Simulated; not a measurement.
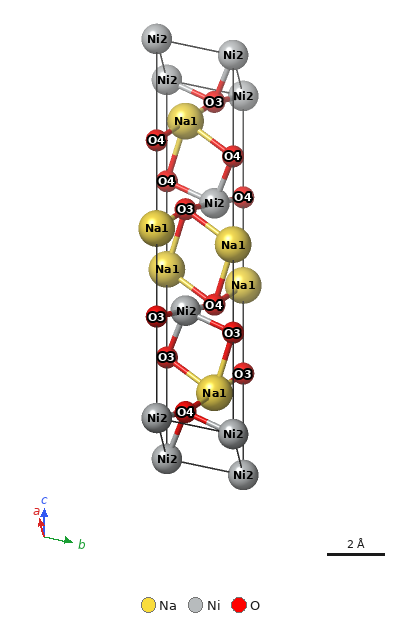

Figure 1. The input geometry (ball-and-stick view of the cell 3 times as large as that of the calculation, set on its symmetry axes, seen at an oblique angle; atoms are numbered from 1 in the order of the input). Near neighbours in the crystal (not all of them lie inside the picture): Na has 6 O at 2.31 Å; Ni has 6 O at 1.98 Å; O has 3 Na at 2.31 Å and 3 Ni at 1.98 Å.

## Run report: NaNiO₂, geometry relaxation (part 1 of 2)

System: NaNiO₂ (R-3m, 4 atoms in the cell).
Method: DFT PBE+U, scalar-relativistic, plane waves, PAW, Ueff = 6.2 eV on Ni d, spin-polarised.

The structure derives from a Materials Project entry. Figures and captions count atoms from 1; the log counts them from 0 in places.

The input
```yaml
crystal:
  lattice:
    - [1.4725919176, 0.85020134, 5.1728483878]
    - [-1.4725919176, 0.85020134, 5.1728483878]
    - [0.0, -1.70040268, 5.1728483878]
  atoms:
    - { symbol: Na, position: [0.5, 0.5, 0.5] }
    - { symbol: Ni, position: [0.0, 0.0, 0.0], spin: 1.56 }
    - { symbol: O, position: [0.2675309381, 0.2675309381, 0.2675309381] }
    - { symbol: O, position: [0.7324690619, 0.7324690619, 0.7324690619] }
basis:
  ecutwfc: 420
  ecutrho_ratio: 4
kpoints:
  mp_grid: { grid: [12, 12, 12] }
hamiltonian:
  xc: pbe
  hubbard:
    sites:
      - { species: Ni, l: d, u_eff: 6.2, starting_ns: start.occupation_matrices }
    ns_hold: { iters: 6 }
scf:
  occupations: { method: gaussian, width: 0.05 }
  lower_state_search: "off"
output:
  forces: true
  stress: true
  eigenvalues: true
  populations: true
  efg:
    contact_densities: true
    quadrupole_moments_barn: { O: -0.02558, Na: 0.104, Ni: 0.162 }
magnetization:
  spin_polarized: true
relax:
  f_tol: 0.01
  max_steps: 40
```

Command:
```bash
dft run input.yaml --threads 4 --pin off --max-ram 10240MiB --backend cpu --events-out ev --progress --plain --runs-dir out
```

Output
```
Warning: output.stress: scf.convergence.dr2_threshold = 1e-7 eV (the SCF's general default) is looser than the 4e-10 eV advised for a printed stress (1e-10 eV for each atom of the cell: 4). What an SCF threshold leaves in a stress goes as its square root, and in the free energy as the threshold itself, and one threshold admits the most on a small cell: of the crystals measured, under no hybrid functional and no lock of the moments, on runs that ended without the residual-converged pass, on stresses that held no estimate of that error, the worst erred by over 100 MPa in a component at 1e-7 eV an atom and by under 5 at 1e-10. Every solve of this run answers to scf.convergence.dr2_threshold, and the tensor of one is reported: a single SCF on the reported geometry and on this run's grids (its basis.xc_grid and basis.ecutrho_ratio typed), with scf.convergence.dr2_threshold at 4e-10 eV or tighter, prints it and tightens no other solve. Else set scf.convergence.dr2_threshold to 4e-10 eV or tighter. The threshold is an SCF's pass mark: one that does not reach it within its budget of iterations ends unconverged, or closes short of it on a stop that the run arms, and scf.convergence.dr2_threshold's page says what that costs each kind of run
basis.fft_grid_basis auto: the FFT boxes are laid along the combinations [[1, 0, -1], [0, 1, -1], [0, 0, 1]] of the cell's own vectors, 2.945, 2.945 and 5.445 Å long. The dense box has 20×20×40 points. Along the cell's own vectors, as sized, it would have 40×40×40, 4.00 times as many. Of the 12 symmetry operations that the crystal satisfies within crystal.symmetry.tolerance (time reversal apart; of a slab, those that keep its plane) the dense box along the cell's own vectors carries 12, and the one as laid loses 8 of those. basis.fft_grid_basis: typed keeps the cell's own vectors: state it where this run's energies or levels are differenced outside the engine with another run's, or held beside a run that keeps those vectors.
Na: projections on atomic orbitals take those of the free atom [He] 2s2 2p6 3s1, of charge +0.00 (hamiltonian.pseudopotentials.projection_atoms); the dataset's partial waves leave at most 1.8e-8 of an orbital's norm unspanned inside its sphere
Ni: projections on atomic orbitals take those of the free atom [Ne] 3s2 3p6 3d8 4s2, of charge +0.00 (hamiltonian.pseudopotentials.projection_atoms); the dataset's partial waves leave at most 1.6e-6 of an orbital's norm unspanned inside its sphere
O: projections on atomic orbitals take those of the free atom [He] 2s2 2p4, of charge +0.00 (hamiltonian.pseudopotentials.projection_atoms); the dataset's partial waves leave at most 1.9e-8 of an orbital's norm unspanned inside its sphere
hamiltonian.hubbard.sites[].starting_ns: atoms 1 take their starting occupation matrices from start.occupation_matrices, whose run converged (SHA-256 )
Engine: dft, x86_64-unknown-linux-gnu
Pseudopotentials: kind: paw
Pseudopotential: Na, paw, valence charge 9, recommended cutoff 420 eV (normal), Na.paw
Pseudopotential: Ni, paw, valence charge 18, recommended cutoff 420 eV (normal), Ni.paw
Pseudopotential: O, paw, valence charge 6, recommended cutoff 420 eV (normal), O.paw
Functional definition: PBE
  parameter kappa = 0.804
  parameter beta = 0.06672455060314922
  exchange = pbe_x(kappa = kappa, mu = beta*pi^2/3)
  correlation = pbe_c(beta = beta)
Crystal: 4 atoms, lattice volume = 38.858 Å³
Basis set: ecut = 420 eV, 755 PW (Γ), FFT grids on a1−a3, a2−a3, a3, exchange–correlation on 40×40×80 points (8 copies of the dense FFT grid, shifted against one another)
Bands: 25, of which v1, the nominal top of the filled ones, is band 20 counted from 1 (19 counted from 0)
Symmetry: 12 space group operations
Space group: R-3m (ITA 166), of the structure as read, at distance tolerance 3.4e-5 Å
Magnetic group: BNS 166.97 (UNI 1327), of the structure as read, at distance tolerance 3.4e-5 Å
k-points: 189 of 1728
Non-local potential: Na, projectors of the file, l = 0: 3, l = 1: 2, l = 2: 1
Non-local potential: Ni, projectors of the file, l = 0: 3, l = 1: 2, l = 2: 3, l = 3: 1
Non-local potential: O, projectors of the file, l = 0: 2, l = 1: 2, l = 2: 1
PAW form: soft (Blöchl's): semilocal exchange-correlation on the pseudo side does not see the compensation charge
PAW one-centre angular grid: Na, 110 points (default); XC on 64 Gauss nodes
PAW one-centre angular grid: Ni, 590 points (default); XC on 64 Gauss nodes
PAW one-centre angular grid: O, 110 points (default); XC on 64 Gauss nodes
Initial density: superposition of atomic densities (chi_scale 0.1, normalization cell, long waves kept (reshape's long-wave potential 0.10 eV rms))
Starting moments: Σ|m| = 1.56 μB on 1 of 4 sites
Initial wavefunctions: pseudopotential atomic-orbital guess
Functional: x = pbe(κ = 0.804, μ = 0.2195149727645171), c = pbe(β = 0.06672455060314922)
SCF iter   1: F=—  HF=-8460.357661 eV  |F-HF|=—  |Δ(HF+E_count)|=         —  Δρ=1.50e-1 (↑9.18e-2 ↓1.50e-1)  dr2=1.52e1  dr2_m=4.86e-1  M=1.000 μB ∫|m|=1.106 μB  β_m=0.30  ethr=3.10e-3  ⟨swp⟩=5.2  Hψ=36393  notcnv=0
preconditioner: auto → Kerker (q_TF=auto, 2.730 Å⁻¹)  [metal: Δε(μ)=0.001 eV  Ē_g=18.411 eV  σ=0.050 eV  W_gap=0.02  n_scr=16 (ndim 8)  ℏωp=32.1 eV  f_vac=0.000  D(μ)=2.31/eV (n_scr^D=28)]
spin=Collinear: Kerker preconditioning applied to the charge; magnetization (m = ρ↑ − ρ↓) channel mixes plain (no charge-response kernel on spin).
SCF iter   2: F=—  HF=-8458.264656 eV  |F-HF|=—  |Δ(HF+E_count)|=    2.09e0  Δρ=5.95e-2 (↑2.98e-2 ↓5.95e-2)  dr2=1.19e0  dr2_m=2.24e-1  M=1.000 μB ∫|m|=1.611 μB  β_m=1.00  ethr=3.10e-3  ⟨swp⟩=3.7  Hψ=23365  notcnv=0  defer=398
SCF iter   3: F=—  HF=-8458.147973 eV  |F-HF|=—  |Δ(HF+E_count)|=   1.17e-1  Δρ=2.83e-2 (↑2.77e-2 ↓2.83e-2)  dr2=7.09e-1  dr2_m=1.17e-2  M=1.000 μB ∫|m|=1.724 μB  β_m=1.00  ethr=3.06e-3  ⟨swp⟩=2.6  Hψ=17859  notcnv=0  defer=396
SCF iter   4: F=—  HF=-8458.128303 eV  |F-HF|=—  |Δ(HF+E_count)|=   1.97e-2  Δρ=8.90e-3 (↑8.90e-3 ↓8.33e-3)  dr2=1.22e-1  dr2_m=3.54e-3  M=1.000 μB ∫|m|=1.779 μB  β_m=1.00  ethr=1.82e-3  ⟨swp⟩=2.7  Hψ=17678  notcnv=0  defer=396
SCF iter   5: F=—  HF=-8458.145230 eV  |F-HF|=—  |Δ(HF+E_count)|=   1.69e-2  Δρ=9.42e-3 (↑8.59e-3 ↓9.42e-3)  dr2=1.48e-1  dr2_m=4.99e-4  M=1.000 μB ∫|m|=1.804 μB  β_m=1.00  ethr=3.12e-4  ⟨swp⟩=2.7  Hψ=18553  notcnv=0  defer=394
SCF iter   6: F=—  HF=-8458.142907 eV  |F-HF|=—  |Δ(HF+E_count)|=   2.32e-3  Δρ=4.25e-3 (↑4.25e-3 ↓4.09e-3)  dr2=2.06e-2  dr2_m=8.97e-5  M=1.000 μB ∫|m|=1.809 μB  β_m=0.30  ethr=3.12e-4  ⟨swp⟩=2.2  Hψ=13720  notcnv=0  defer=387
Mixer restart at iter 6: flushing history
spin-set hold released at iteration 6 (site moments contracting): the magnetisation degrees of freedom join the quasi-Newton model from the next iteration; the mixer history was flushed
SCF iter   7: F=—  HF=-8458.160081 eV  |F-HF|=—  |Δ(HF+E_count)|=   1.72e-2  Δρ=3.39e-3 (↑3.39e-3 ↓2.86e-3)  dr2=1.29e-2  dr2_m=2.12e-4  M=1.000 μB ∫|m|=1.818 μB  β_m=0.30  ethr=5.28e-5  ⟨swp⟩=1.5  Hψ=10636  notcnv=0  defer=381
Mixer restart at iter 7: flushing history
SCF iter   8: F=—  HF=-8458.179262 eV  |F-HF|=—  |Δ(HF+E_count)|=         —  Δρ=1.90e-3 (↑1.83e-3 ↓1.90e-3)  dr2=6.48e-3  dr2_m=1.87e-5  M=1.000 μB ∫|m|=1.813 μB  β_m=0.30  ethr=3.31e-5  ⟨swp⟩=2.3  Hψ=16286  notcnv=0  defer=381
SCF iter   9: F=—  HF=-8458.181795 eV  |F-HF|=—  |Δ(HF+E_count)|=   2.53e-3  Δρ=1.58e-3 (↑1.38e-3 ↓1.58e-3)  dr2=4.95e-3  dr2_m=1.82e-5  M=1.000 μB ∫|m|=1.811 μB  β_m=0.65  ethr=1.66e-5  ⟨swp⟩=1.5  Hψ=9444  notcnv=0  defer=381
SCF iter  10: F=—  HF=-8458.184008 eV  |F-HF|=—  |Δ(HF+E_count)|=   2.21e-3  Δρ=7.32e-4 (↑4.23e-4 ↓7.32e-4)  dr2=1.10e-3  dr2_m=3.64e-5  M=1.000 μB ∫|m|=1.802 μB  β_m=0.82  ethr=1.27e-5  ⟨swp⟩=2.6  Hψ=15663  notcnv=0  defer=381
SCF iter  11: F=—  HF=-8458.184088 eV  |F-HF|=—  |Δ(HF+E_count)|=   8.00e-5  Δρ=1.26e-3 (↑1.26e-3 ↓1.15e-3)  dr2=1.70e-3  dr2_m=2.72e-6  M=1.000 μB ∫|m|=1.798 μB  β_m=0.63  ethr=2.82e-6  ⟨swp⟩=2.0  Hψ=16541  notcnv=0  defer=381
SCF iter  12: F=—  HF=-8458.183822 eV  |F-HF|=—  |Δ(HF+E_count)|=   2.66e-4  Δρ=1.95e-4 (↑1.88e-4 ↓1.95e-4)  dr2=1.72e-4  dr2_m=7.88e-7  M=1.000 μB ∫|m|=1.797 μB  β_m=0.81  ethr=2.82e-6  ⟨swp⟩=2.0  Hψ=13166  notcnv=0  defer=381
SCF iter  13: F=—  HF=-8458.183784 eV  |F-HF|=—  |Δ(HF+E_count)|=   3.80e-5  Δρ=1.64e-4 (↑1.11e-4 ↓1.64e-4)  dr2=3.81e-5  dr2_m=3.88e-7  M=1.000 μB ∫|m|=1.796 μB  β_m=0.85  ethr=4.42e-7  ⟨swp⟩=2.1  Hψ=12029  notcnv=0  defer=381
iter 14 did not close the SCF: its close was put off until two iterations running show no level that it waits for move by more than its bar (scf_convergence_deferred on its scf_iter line)
SCF iter  14: F=-8458.183776 eV  HF=-8458.183777 eV  |F-HF|=6.98e-7  |Δ(HF+E_count)|=   6.80e-6  Δρ=5.95e-5 (↑5.95e-5 ↓2.93e-5)  dr2=1.52e-6  dr2_m=1.01e-7  M=1.000 μB ∫|m|=1.795 μB  β_m=0.93  ethr=6.41e-9  ⟨swp⟩=8.2  Hψ=46338  notcnv=0
iter 15 did not close the SCF: its close was put off until two iterations running show no level that it waits for move by more than its bar (scf_convergence_deferred on its scf_iter line)
SCF iter  15: F=-8458.183777 eV  HF=-8458.183777 eV  |F-HF|=4.49e-8  |Δ(HF+E_count)|=   1.57e-7  Δρ=1.13e-5 (↑9.80e-6 ↓1.13e-5)  dr2=8.97e-8  dr2_m=8.82e-9  M=1.000 μB ∫|m|=1.796 μB  β_m=0.89  ethr=3.89e-9  ⟨swp⟩=3.1  Hψ=32803  notcnv=0
SCF iter  16: F=-8458.183777 eV  HF=-8458.183777 eV  |F-HF|=5.78e-9  |Δ(HF+E_count)|=  9.80e-10  Δρ=7.09e-6 (↑2.62e-6 ↓7.09e-6)  dr2=2.51e-8  dr2_m=2.52e-9  M=1.000 μB ∫|m|=1.796 μB  ethr=2.30e-10  ⟨swp⟩=1.5  Hψ=24457  notcnv=0
SCF 1 converged in 16 iterations: F = -8458.183777 eV  dr2 = 2.51e-8
  greatest PAW one-centre occupation: 1.001 electrons in one spin orbital (limit 2), on the Ni atom at site 1 (counted from 0), in its partial waves of l = 1
relax step   1: F+E_penalty+E_count = -8458.18377689 eV  Δ(F+E_penalty+E_count) = +0.000e0 eV  max|allowed force component| = 3.882e-1 eV/Å  Δτ_max = 0.0000 Å  (16 SCF iters, dr2 threshold 2.50e-6 eV, accepted)
Initial density: handed on by an earlier stage of this run
Starting moments: Σ|m| = 1.56 μB on 1 of 4 sites; this step starts from the density that it was given
Initial wavefunctions: those handed on with the density
iter 1 solved again at ethr=1.96e-6 eV; its pass at ethr=3.10e-3 eV (dr2=7.64e-4 eV) is discarded
SCF iter   1: F=—  HF=-8458.190707 eV  |F-HF|=—  |Δ(HF+E_count)|=         —  Δρ=1.57e-3 (↑1.57e-3 ↓6.73e-4)  dr2=7.83e-4  dr2_m=1.77e-4  M=1.000 μB ∫|m|=1.804 μB  β_m=0.30  ethr=1.96e-6  ⟨swp⟩=1.5  Hψ=29166  notcnv=0  defer=381
preconditioner: auto → Kerker (q_TF=auto, 2.730 Å⁻¹)  [metal: Δε(μ)=0.006 eV  Ē_g=17.772 eV  σ=0.050 eV  W_gap=0.06  n_scr=16 (ndim 8)  ℏωp=32.1 eV  f_vac=0.057  D(μ)=2.52/eV (n_scr^D=28)]
spin=Collinear: Kerker preconditioning applied to the charge; magnetization (m = ρ↑ − ρ↓) channel mixes plain (no charge-response kernel on spin).
SCF iter   2: F=—  HF=-8458.190649 eV  |F-HF|=—  |Δ(HF+E_count)|=   5.79e-5  Δρ=9.31e-4 (↑9.31e-4 ↓4.72e-4)  dr2=1.26e-4  dr2_m=1.02e-4  M=1.000 μB ∫|m|=1.805 μB  β_m=0.42  ethr=1.96e-6  ⟨swp⟩=1.6  Hψ=10149  notcnv=0  defer=381
SCF iter   3: F=—  HF=-8458.190684 eV  |F-HF|=—  |Δ(HF+E_count)|=   3.49e-5  Δρ=5.07e-4 (↑5.07e-4 ↓1.98e-4)  dr2=3.71e-5  dr2_m=2.99e-5  M=1.000 μB ∫|m|=1.807 μB  β_m=0.50  ethr=3.23e-7  ⟨swp⟩=2.1  Hψ=13114  notcnv=0  defer=381
SCF iter   4: F=—  HF=-8458.190701 eV  |F-HF|=—  |Δ(HF+E_count)|=   1.66e-5  Δρ=1.29e-4 (↑5.93e-5 ↓1.29e-4)  dr2=4.79e-6  dr2_m=1.94e-6  M=1.000 μB ∫|m|=1.808 μB  β_m=0.59  ethr=9.52e-8  ⟨swp⟩=2.4  Hψ=13385  notcnv=0  defer=381
SCF iter   5: F=—  HF=-8458.190702 eV  |F-HF|=—  |Δ(HF+E_count)|=   8.48e-7  Δρ=2.97e-5 (↑2.46e-5 ↓2.97e-5)  dr2=5.04e-7  dr2_m=1.12e-7  M=1.000 μB ∫|m|=1.808 μB  β_m=0.80  ethr=1.23e-8  ⟨swp⟩=2.0  Hψ=12246  notcnv=0  defer=381
SCF iter   6: F=—  HF=-8458.190702 eV  |F-HF|=—  |Δ(HF+E_count)|=   1.20e-7  Δρ=6.93e-6 (↑5.89e-6 ↓6.93e-6)  dr2=4.03e-8  dr2_m=7.94e-10  M=1.000 μB ∫|m|=1.809 μB  β_m=0.90  ethr=1.29e-9  ⟨swp⟩=2.0  Hψ=12395  notcnv=0  defer=381
SCF iter   7: F=—  HF=-8458.190702 eV  |F-HF|=—  |Δ(HF+E_count)|=   2.08e-8  Δρ=2.73e-6 (↑2.56e-6 ↓2.73e-6)  dr2=9.91e-9  dr2_m=1.32e-11  M=1.000 μB ∫|m|=1.809 μB  β_m=0.90  ethr=1.03e-10  ⟨swp⟩=5.1  Hψ=27857  notcnv=0
Mixer restart at iter 7: flushing history
SCF iter   8: F=—  HF=-8458.190702 eV  |F-HF|=—  |Δ(HF+E_count)|=         —  Δρ=3.61e-6 (↑3.35e-6 ↓3.61e-6)  dr2=1.57e-8  dr2_m=2.71e-11  M=1.000 μB ∫|m|=1.809 μB  β_m=0.90  ethr=2.54e-11  ⟨swp⟩=1.0  Hψ=9069  notcnv=0
SCF iter   9: F=—  HF=-8458.190777 eV  |F-HF|=—  |Δ(HF+E_count)|=   7.47e-5  Δρ=2.29e-4 (↑9.59e-5 ↓2.29e-4)  dr2=4.23e-6  dr2_m=8.10e-6  M=1.000 μB ∫|m|=1.811 μB  β_m=0.66  ethr=2.54e-11  ⟨swp⟩=3.9  Hψ=26418  notcnv=0
SCF iter  10: F=—  HF=-8458.190789 eV  |F-HF|=—  |Δ(HF+E_count)|=   1.29e-5  Δρ=1.56e-4 (↑1.19e-4 ↓1.56e-4)  dr2=1.57e-6  dr2_m=5.17e-6  M=1.000 μB ∫|m|=1.812 μB  β_m=0.46  ethr=2.54e-11  ⟨swp⟩=4.7  Hψ=33727  notcnv=0
SCF iter  11: F=—  HF=-8458.190796 eV  |F-HF|=—  |Δ(HF+E_count)|=   7.00e-6  Δρ=1.46e-4 (↑1.71e-5 ↓1.46e-4)  dr2=5.36e-6  dr2_m=1.78e-6  M=1.000 μB ∫|m|=1.813 μB  β_m=0.47  ethr=2.54e-11  ⟨swp⟩=5.5  Hψ=35535  notcnv=0
SCF iter  12: F=-8458.190803 eV  HF=-8458.190802 eV  |F-HF|=9.60e-7  |Δ(HF+E_count)|=   5.33e-6  Δρ=4.49e-5 (↑2.25e-5 ↓4.49e-5)  dr2=2.64e-7  dr2_m=2.90e-7  M=1.000 μB ∫|m|=1.814 μB  ethr=2.54e-11  ⟨swp⟩=5.4  Hψ=35368  notcnv=0
SCF 2 converged in 12 iterations: F = -8458.190803 eV  dr2 = 2.64e-7
relax step   2: F+E_penalty+E_count = -8458.19080275 eV  Δ(F+E_penalty+E_count) = -7.026e-3 eV  max|allowed force component| = 2.090e-1 eV/Å  Δτ_max = 0.0117 Å  (12 SCF iters, dr2 threshold 9.42e-6 eV, accepted)
```

Time and hardware: the PBE+U relaxation behind this (4 atoms in its input) took 25 s on 4 threads of Intel Xeon Platinum 8375C (Ice Lake), with a peak memory of 0.77 GiB. The host was shared, and the program was a development build.
